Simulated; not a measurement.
Single-point calculation of Hg$_{2}$I$_{3}$Br

Hg$_{2}$I$_{3}$Br (Cm, 6 atoms in the cell), computed with DFT r2SCAN, scalar-relativistic, plane waves, PAW, no spin polarisation.

The structure derives from a Materials Project entry. Figures and captions count atoms from 1; the log counts them from 0 in places.

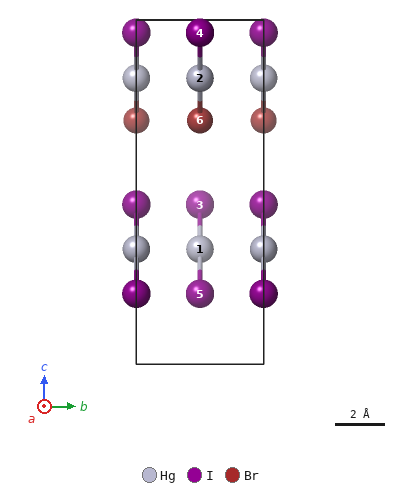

**Figure 1.** The structure (ball-and-stick view of the cell 2 times as large as that of the calculation, set on its symmetry axes, along the a axis; atoms are numbered from 1 in the order of the input).

Summary:

- outcome: converged
- space group (tolerance 0.01 Å): Cm (8)
- electrons treated: 98
- free energy: −53034.9725 eV
- Fermi energy: 3.880 eV
- gap on the k-point mesh: 2.58 eV
- pressure: −1.07 GPa
- largest force (length of the vector): 0.368 eV/Å
- hardware: 2 threads of Arm Neoverse N1, 98 GiB of memory available, shared host
- wall time: 1.9 min (CPU time 3.8 min)
- peak memory: 1.1 GiB

Notes:

Spin–orbit coupling is left out, which matters for Hg.

The input:
```yaml
crystal:
  lattice:
    - [3.754531, -2.600657, 0.0]
    - [3.754531, 2.600657, 0.0]
    - [-0.371075, 0.0, 14.065814]
  atoms:
    - { symbol: Hg, position: [0.659792, 0.659792, 0.334058] }
    - { symbol: Hg, position: [0.335547, 0.335547, 0.830959] }
    - { symbol: I, position: [0.407626, 0.407626, 0.463779] }
    - { symbol: I, position: [0.592274, 0.592274, 0.96314] }
    - { symbol: I, position: [0.91399, 0.91399, 0.204595] }
    - { symbol: Br, position: [0.090772, 0.090772, 0.708188] }
basis:
  ecutwfc: 500
  fft_grid_basis: typed
kpoints:
  mp_grid: { grid: [6, 6, 2] }
hamiltonian:
  xc: r2scan
  pseudopotentials: { kind: paw }
scf:
  occupations: { method: gaussian, width: 0.05 }
output:
  forces: true
  stress: true
  eigenvalues: true
  bader: true
  write_density: true
  volumetric_format: npy
```

Launched with:
```bash
dft run input.yaml --threads 2 --pin off --max-ram 4096MiB --backend cpu --events-out ev --progress --plain --runs-dir out
```

Log:
```
Engine: dft, aarch64-unknown-linux-gnu
Pseudopotentials: kind: paw
Pseudopotential: Hg, paw, valence charge 20, recommended cutoff 500 eV (meta_gga), Hg.paw
Pseudopotential: I, paw, valence charge 17, recommended cutoff 500 eV (meta_gga), I.paw
Pseudopotential: Br, paw, valence charge 7, recommended cutoff 500 eV (meta_gga), Br.paw
Functional definition: r2SCAN
  parameter k0 = 0.174
  parameter k1 = 0.065
  parameter a1 = 4.9479
  exchange = r2scan_x(k0 = k0, k1 = k1, a1 = a1)
  correlation = r2scan_c
Crystal: 6 atoms, lattice volume = 274.684 Å³
Basis set: ecut = 500 eV, 7003 PW (Γ), exchange–correlation on 144×144×432 points (64 copies of the dense FFT grid, shifted against one another)
Bands: 59, of which v1, the nominal top of the filled ones, is band 49 counted from 1 (48 counted from 0)
Symmetry: 2 space group operations
Space group: Cm (ITA 8), of the structure as read, at distance tolerance 6.5e-5 Å
k-points: 26 of 72 (time reversal used)
Non-local potential: Hg, projectors of the file, l = 0: 3, l = 1: 2, l = 2: 2, l = 3: 1
Non-local potential: I, projectors of the file, l = 0: 2, l = 1: 2, l = 2: 2, l = 3: 2
Non-local potential: Br, projectors of the file, l = 0: 2, l = 1: 2, l = 2: 2
PAW form: soft (Blöchl's): semilocal exchange-correlation on the pseudo side does not see the compensation charge
PAW frozen core: Hg, regenerated for the run's functional (the file was generated under x = pbe(κ = 0.804, μ = 0.2195149727645171), c = pbe(β = 0.06672455060314922))
PAW frozen core: I, regenerated for the run's functional (the file was generated under x = pbe(κ = 0.804, μ = 0.2195149727645171), c = pbe(β = 0.06672455060314922))
PAW frozen core: Br, regenerated for the run's functional (the file was generated under x = pbe(κ = 0.804, μ = 0.2195149727645171), c = pbe(β = 0.06672455060314922))
PAW one-centre angular grid: Hg, 590 points (default); XC on 160 Gauss nodes
PAW one-centre angular grid: I, 590 points (default); XC on 160 Gauss nodes
PAW one-centre angular grid: Br, 302 points (default); XC on 160 Gauss nodes
Initial density: superposition of atomic densities (neutral atoms: chi_scale 0, normalization atom), corrected by the library's trained network
Initial wavefunctions: pseudopotential atomic-orbital guess
Functional: x = r2scan, c = r2scan; τ floored in thin density (d = 2e-4 eV/Å³)
SCF iter   1: F=—  HF=-53034.960502 eV  |F-HF|=—  |Δ(HF+E_count)|=         —  Δρ=4.44e-3  dr2=4.36e-2  dr2_τ=5.32e-2  ethr=1.77e-3  ⟨swp⟩=9.3  Hψ=6868  notcnv=0  defer=55
preconditioner: auto → Resta (q_TF=auto, 2.298 Å⁻¹)  ε∞=3.2  [insulator: Δε(μ)=2.568 eV  Ē_g=10.995 eV  σ=0.050 eV  W_gap=1.00  n_scr=56 (ndim 8)  ℏωp=16.2 eV  f_vac=0.243  D(μ)=0.00/eV (n_scr^D=0)  ε∞_Penn≈3.2]
SCF iter   2: F=—  HF=-53034.971240 eV  |F-HF|=—  |Δ(HF+E_count)|=   1.07e-2  Δρ=1.98e-3  dr2=5.50e-3  dr2_τ=1.37e-3  ethr=4.45e-5  ⟨swp⟩=2.4  Hψ=2631  notcnv=0  defer=91
SCF iter   3: F=—  HF=-53034.972069 eV  |F-HF|=—  |Δ(HF+E_count)|=   8.29e-4  Δρ=6.28e-4  dr2=8.91e-4  dr2_τ=3.29e-5  ethr=5.61e-6  ⟨swp⟩=2.7  Hψ=2780  notcnv=0  defer=39
automatic band count: iteration 3 solves 57 bands in place of 59: the levels show a gap, and the empty bands left out lie too high to hold charge; the band table lists the bands solved (type scf.n_extra_bands for more)
SCF iter   4: F=—  HF=-53034.972262 eV  |F-HF|=—  |Δ(HF+E_count)|=   1.93e-4  Δρ=1.47e-4  dr2=7.19e-5  dr2_τ=1.15e-5  ethr=9.09e-7  ⟨swp⟩=2.0  Hψ=2092  notcnv=0  defer=39
SCF iter   5: F=—  HF=-53034.972477 eV  |F-HF|=—  |Δ(HF+E_count)|=   2.15e-4  Δρ=5.08e-5  dr2=7.89e-6  dr2_τ=3.43e-7  ethr=7.34e-8  ⟨swp⟩=2.0  Hψ=2377  notcnv=0  defer=39
SCF iter   6: F=—  HF=-53034.972485 eV  |F-HF|=—  |Δ(HF+E_count)|=   7.57e-6  Δρ=1.35e-5  dr2=6.95e-7  dr2_τ=4.94e-8  ethr=8.06e-9  ⟨swp⟩=2.0  Hψ=2065  notcnv=0  defer=39
SCF iter   7: F=—  HF=-53034.972485 eV  |F-HF|=—  |Δ(HF+E_count)|=   4.64e-7  Δρ=4.28e-6  dr2=1.06e-7  dr2_τ=3.05e-9  ethr=1.02e-10  ⟨swp⟩=13.6  Hψ=6996  notcnv=0
SCF iter   8: F=-53034.972485 eV  HF=-53034.972485 eV  |F-HF|=5.40e-9  |Δ(HF+E_count)|=   1.11e-7  Δρ=1.73e-6  dr2=2.61e-8  dr2_τ=4.99e-10  ethr=1.02e-10  ⟨swp⟩=5.8  Hψ=5178  notcnv=0
SCF 1 converged in 8 iterations: F = -53034.972485 eV  dr2 = 2.61e-8
  greatest PAW one-centre occupation: 1.001 electrons in one spin orbital (limit 2), on the Hg atom at site 0 (counted from 0), in its partial waves of l = 0
SCF converged after 8 iterations
Free energy (F): -53034.972485 eV
Harris-Foulkes:  -53034.972485 eV  (|F-HF|=5.40e-9)
Internal energy: -53034.972485 eV  (E = F + TS)
E sigma→0 (E₀):  -53034.972485 eV
Fermi energy:    3.880101 eV
--- Per-component energies (eV) ---
  E_band       = -2560.175990
  E_kinetic    = 1900.025149
  E_local      = -16260.231865  (includes V_loc(G=0)·N_el)
  E_nonlocal   = -52.824437
  E_hartree    = 7550.298264
  E_xc         = -1024.159467
  E_vxc        = -1106.073610  (∫ρ·V_xc dr)
  E_paw        = -36728.777724  (= ΣΔE_a)
  E_vpaw       = -2212.706150  (= ΣTr[D̂ρ^β])
  E_aug_tail   = 0.000688  (compensation charges beyond the density's cutoff)
  E_vtau       = 71.036107  (kinetic-family band-sum trace: ∫τ·v_τ [+ j·A + Jᵃ·Aᵃ] dr)
  E_ewald      = -8419.066204
  E_core_change = -0.236890  (= ΣΔE_core)
  E_smearing   = -0.000000  (= −TS)
  E_closure    = -0.000000  (closes the sum)
  Σ components = -53034.972485   (vs F -53034.972485, Δ=0.00e0)
--- Forces (eV/Å), atoms counted from 1 ---
  atom   1  Hg     0.01363104     0.00000000     0.02805098
  atom   2  Hg    -0.04670208     0.00000000    -0.03833159
  atom   3  I      0.14721721     0.00000000    -0.19842532
  atom   4  I     -0.15288626     0.00000000    -0.28560203
  atom   5  I     -0.17382172     0.00000000     0.19369703
  atom   6  Br     0.21257514     0.00000000     0.30060174
  max |Σ_I F_I| component: 1.33e-5 eV/Å
--- Stress (GPa, compression-positive) ---
       -1.389570       0.000000      -0.005083
        0.000000      -0.580640       0.000000
       -0.005083       0.000000      -1.250202
  P = ⅓ Tr σ = -1.0735 GPa (-10.735 kbar)
--- Band table (eV; the first three rows and the last of 26) ---
  k-point 0: bands = ["-113.4583", "-113.3561", "-61.4326", "-61.3224", "-61.2470", "-61.2442", "-61.1474", "-61.1469", "-42.1782", "-42.1013", "-42.1010", "-42.0402", "-41.9721", "-41.9676", "-41.9675", "-41.8968", "-41.8960", "-41.8941", "-41.8933", "-41.7840", "-41.7834", "-41.6977", "-41.6969", "-11.4989", "-9.3467", "-9.2075", "-8.8176", "-3.9369", "-3.7298", "-3.4600", "-3.4575", "-3.3498", "-3.3488", "-3.0859", "-3.0472", "-3.0110", "-2.9600", "-0.7650", "-0.4869", "0.6981", "1.2726", "1.7897", "1.8219", "2.2678", "2.2828", "2.4125", "2.4655", "2.4846", "2.5537", "5.1704", "5.9560", "7.4346", "7.5792", "8.3013", "8.5509", "10.3494", "10.5724"]
  k-point 1: bands = ["-113.4583", "-113.3561", "-61.4326", "-61.3224", "-61.2470", "-61.2442", "-61.1474", "-61.1469", "-42.1782", "-42.1013", "-42.1010", "-42.0402", "-41.9721", "-41.9676", "-41.9675", "-41.8968", "-41.8960", "-41.8941", "-41.8933", "-41.7840", "-41.7834", "-41.6977", "-41.6969", "-11.4989", "-9.3527", "-9.1985", "-8.8208", "-3.9312", "-3.7343", "-3.4604", "-3.4575", "-3.3504", "-3.3488", "-3.0859", "-3.0472", "-3.0110", "-2.9600", "-0.7188", "-0.5671", "0.8050", "1.2485", "1.7825", "1.7897", "2.2484", "2.2679", "2.4121", "2.4226", "2.4848", "2.5898", "5.4977", "5.6244", "7.4681", "7.5716", "8.3032", "8.5502", "10.1973", "10.3830"]
  k-point 2: bands = ["-113.4583", "-113.3561", "-61.4326", "-61.3224", "-61.2470", "-61.2442", "-61.1474", "-61.1470", "-42.1782", "-42.1013", "-42.1010", "-42.0402", "-41.9721", "-41.9675", "-41.9675", "-41.8968", "-41.8961", "-41.8941", "-41.8932", "-41.7840", "-41.7834", "-41.6977", "-41.6969", "-11.4856", "-9.3004", "-9.1791", "-8.8098", "-3.9202", "-3.7086", "-3.4620", "-3.4345", "-3.3525", "-3.3227", "-3.0830", "-3.0476", "-3.0061", "-2.9602", "-0.7489", "-0.5554", "0.6408", "1.1633", "1.5865", "1.7674", "1.9131", "2.0598", "2.2631", "2.3837", "2.4268", "2.5328", "5.4197", "5.9097", "7.8038", "7.9243", "8.3753", "8.4806", "10.0819", "10.7270"]
  k-point 25: bands = ["-113.4583", "-113.3561", "-61.4327", "-61.3225", "-61.2470", "-61.2442", "-61.1474", "-61.1470", "-42.1783", "-42.1012", "-42.1009", "-42.0403", "-41.9720", "-41.9675", "-41.9674", "-41.8967", "-41.8961", "-41.8940", "-41.8931", "-41.7839", "-41.7834", "-41.6976", "-41.6970", "-11.4115", "-9.0506", "-8.9889", "-8.7753", "-3.8076", "-3.5648", "-3.3924", "-3.3900", "-3.2805", "-3.2760", "-3.0877", "-3.0349", "-3.0021", "-2.9601", "-0.8696", "-0.8427", "0.1960", "0.4041", "1.1006", "1.1007", "1.3241", "1.3709", "1.9901", "2.0248", "2.2668", "2.3312", "5.2902", "5.4814", "7.9664", "8.0191", "8.9921", "9.1755", "9.3349", "9.5511"]
--- Bader charges: 6 sites ---
  site symbol  charge [e]  shift [e]
     0     Hg      0.4726     0.0018
     1     Hg      0.5726     0.0032
     2      I     -0.2189     0.0009
     3      I     -0.2070     0.0011
     4      I     -0.2428     0.0009
     5     Br     -0.3765     0.0022
  estimated error of the sums over rays = 2.8e-4 e
```

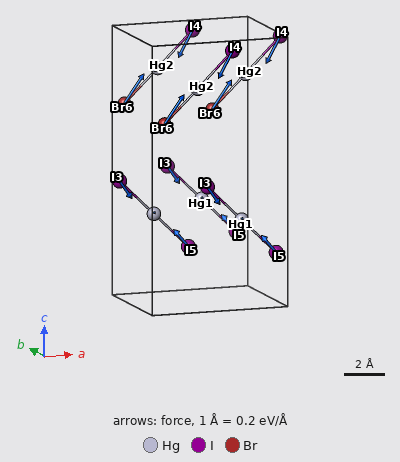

**Figure 2.** Forces on the atoms as blue arrows (ball-and-stick view of the cell 2 times as large as that of the calculation, set on its symmetry axes, seen slightly off an axis; atoms are numbered from 1 in the order of the input). The largest act on Br6 (0.37 eV/Å); I4 (0.32 eV/Å); I5 (0.26 eV/Å); I3 (0.25 eV/Å). The geometry is not a stationary point of this energy.

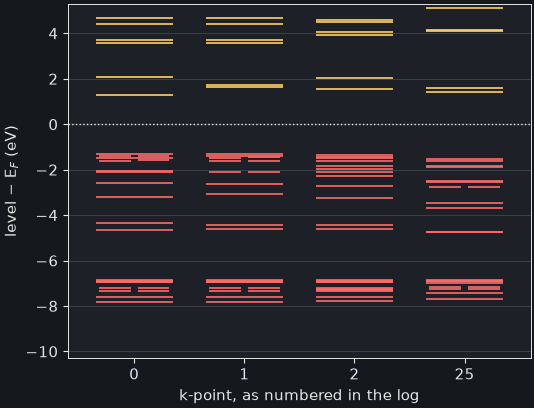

**Figure 3.** Kohn–Sham levels near the Fermi level (dotted) at the few k-points that the log prints; levels within 0.02 eV of each other stand side by side. Among these points the highest filled and lowest empty levels are 2.58 eV apart, which is the gap on the mesh.
